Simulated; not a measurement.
**A series of single points on ZrTi**

System: ZrTi (2 atoms in the cell).
Method: DFT LDA, scalar-relativistic, plane waves, PAW, no spin polarisation.

The 7 runs differ only in the geometry, by a strain of the cell at fixed fractional positions. Against run 4, the strain is εzz = η. The structure derives from a Materials Project entry.

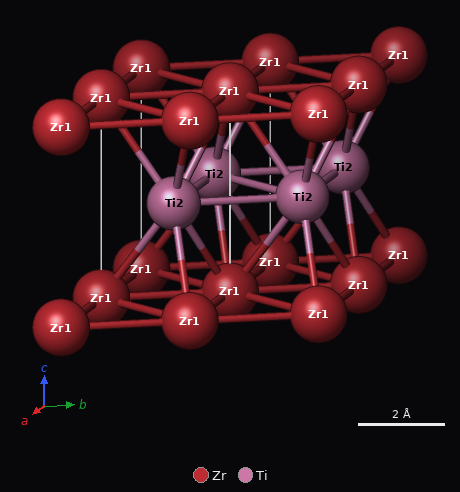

Figure 1. The structure of run 4 (ball-and-stick view of the cell of the calculation, repeated 2 × 2 × 1, seen slightly off an axis; atoms are numbered from 1 in the order of the input).

### Input of run 4
```yaml
crystal:
  lattice:
    - [3.073, 0.0, 0.0]
    - [-1.5365, 2.6612960658, 0.0]
    - [0.0, 0.0, 4.8082506746]
  atoms:
    - { symbol: Zr, position: [0.0, 0.0, 0.0] }
    - { symbol: Ti, position: [0.3333333333, 0.6666666667, 0.5] }
basis:
  ecutwfc: 520.0
kpoints:
  mp_grid: { grid: [18, 18, 10] }
hamiltonian:
  xc: lda
  pseudopotentials: { kind: paw }
scf:
  occupations: { method: gaussian, width: 0.15 }
output:
  forces: true
  stress: true
  eigenvalues: true
```

Command:
```bash
dft run input.yaml --threads 1 --pin off --max-ram 2048MiB --backend cpu --events-out ev --progress --plain --runs-dir out
```

Run 3 differs from it as follows:
```diff
-    - [0.0, 0.0, 4.8082506746]
+    - [0.0, 0.0, 4.68]
```

### Results, with one run withheld

```csv
run,strain parameter η (%),"free energy per atom, from the lowest run given (meV)",pressure (GPa)
1,−7.9998,50.47,7.03
2,−5.3336,15.81,3.16
3,−2.6673,?,?
4,0.0000,0.00,−3.34
5,2.6673,15.75,−5.96
6,5.3335,44.26,−8.23
7,7.9998,83.52,−10.18
```

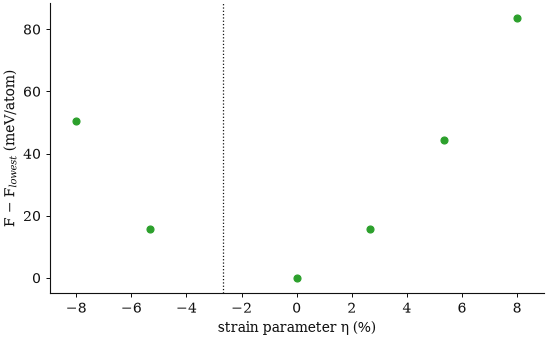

Figure 2. Free energy per atom of the runs given; the dotted line marks run 3.

What should run 3 give?

A cubic polynomial in the coordinate, fitted to the 6 runs given, misses them by at most 0.18 meV per atom. With x = η − 0.4445, it reads F = 1.7883 + 4.0736 x + 1.0222 x² − 0.017026 x³ (meV per atom). At run 3 it gives −0.48 meV per atom, and the run itself gives −0.69. The fit has its minimum at η = −1.4577 %.

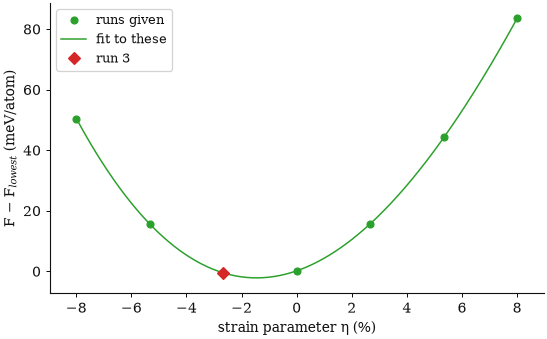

Figure 3. The fit and the withheld run.

### Output, shortened to warnings, some set-up lines, iterations and results (run 3)
```
Basis set: ecut = 520 eV, 1037 PW (Γ)
Symmetry: 12 space group operations
k-points: 222 of 3240 (time reversal used)
Initial density: superposition of atomic densities (neutral atoms: chi_scale 0, normalization atom), corrected by the library's trained network
[...]
SCF iter   1: F=—  HF=-6527.606572 eV  |F-HF|=—  |Δ(HF+E_count)|=         —  Δρ=7.76e-3  dr2=3.82e-2  ethr=1.77e-3  ⟨swp⟩=4.7  Hψ=14788  notcnv=0
SCF iter   2: F=—  HF=-6527.605079 eV  |F-HF|=—  |Δ(HF+E_count)|=   1.49e-3  Δρ=5.85e-3  dr2=2.85e-2  ethr=1.59e-4  ⟨swp⟩=1.0  Hψ=5328  notcnv=0
SCF iter   3: F=—  HF=-6527.602519 eV  |F-HF|=—  |Δ(HF+E_count)|=   2.56e-3  Δρ=9.61e-4  dr2=5.60e-4  ethr=1.19e-4  ⟨swp⟩=1.9  Hψ=3992  notcnv=0
SCF iter   4: F=—  HF=-6527.602450 eV  |F-HF|=—  |Δ(HF+E_count)|=   6.88e-5  Δρ=4.16e-4  dr2=2.04e-4  ethr=2.33e-6  ⟨swp⟩=2.1  Hψ=4488  notcnv=0
SCF iter   5: F=—  HF=-6527.602431 eV  |F-HF|=—  |Δ(HF+E_count)|=   1.89e-5  Δρ=1.49e-4  dr2=9.56e-6  ethr=8.52e-7  ⟨swp⟩=1.1  Hψ=3580  notcnv=0
SCF iter   6: F=—  HF=-6527.602430 eV  |F-HF|=—  |Δ(HF+E_count)|=   1.72e-6  Δρ=4.67e-5  dr2=1.61e-6  ethr=3.98e-8  ⟨swp⟩=2.0  Hψ=4261  notcnv=0
SCF iter   7: F=-6527.602429 eV  HF=-6527.602429 eV  |F-HF|=3.37e-8  |Δ(HF+E_count)|=   1.34e-7  Δρ=8.57e-6  dr2=4.04e-8  ethr=4.17e-10  ⟨swp⟩=3.0  Hψ=13034  notcnv=0
SCF 1 converged in 7 iterations: F = -6527.602429 eV  dr2 = 4.04e-8
SCF converged after 7 iterations
Free energy (F): -6527.602429 eV
Harris-Foulkes:  -6527.602429 eV  (|F-HF|=3.37e-8)
Internal energy: -6527.579464 eV  (E = F + TS)
E sigma→0 (E₀):  -6527.590947 eV
Entropy (-TS):   -0.022965 eV (-11.483 meV/atom)
Fermi energy:    14.397128 eV
--- Per-component energies (eV) ---
  E_band       = -232.243924
  E_kinetic    = 608.603479
  E_local      = -1411.682714  (includes V_loc(G=0)·N_el)
  E_nonlocal   = 97.625967
  E_hartree    = 521.145120
  E_xc         = -257.835819
  E_vxc        = -313.171533  (∫ρ·V_xc dr)
  E_paw        = -3848.648017  (= ΣΔE_a)
  E_vpaw       = -255.904517  (= ΣTr[D̂ρ^β])
  E_aug_tail   = 0.000056  (compensation charges beyond the density's cutoff)
  E_ewald      = -2237.483887
  E_core_change = 0.696351  (= ΣΔE_core)
  E_smearing   = -0.022965  (= −TS)
  E_closure    = 0.000000  (closes the sum)
  Σ components = -6527.602429   (vs F -6527.602429, Δ=0.00e0)
--- Forces (eV/Å), atoms counted from 1 ---
  atom   1  Zr    -0.00000000     0.00000000     0.00000000
  atom   2  Ti     0.00000000    -0.00000000     0.00000000
  max |Σ_I F_I| component: 1.11e-16 eV/Å
--- Stress (GPa, compression-positive) ---
       -1.617873      -0.000000       0.000000
        0.000000      -1.617873       0.000000
        0.000000       0.000000       2.328824
  P = ⅓ Tr σ = -0.3023 GPa (-3.023 kbar)
```

Time and hardware: 7 timed runs behind this (LDA single point; inputs of 2 atoms) needed 24 to 35 s of wall time each (median 25 s), on one thread of Arm Neoverse N1. The hosts were shared with other jobs. The program was a development build.
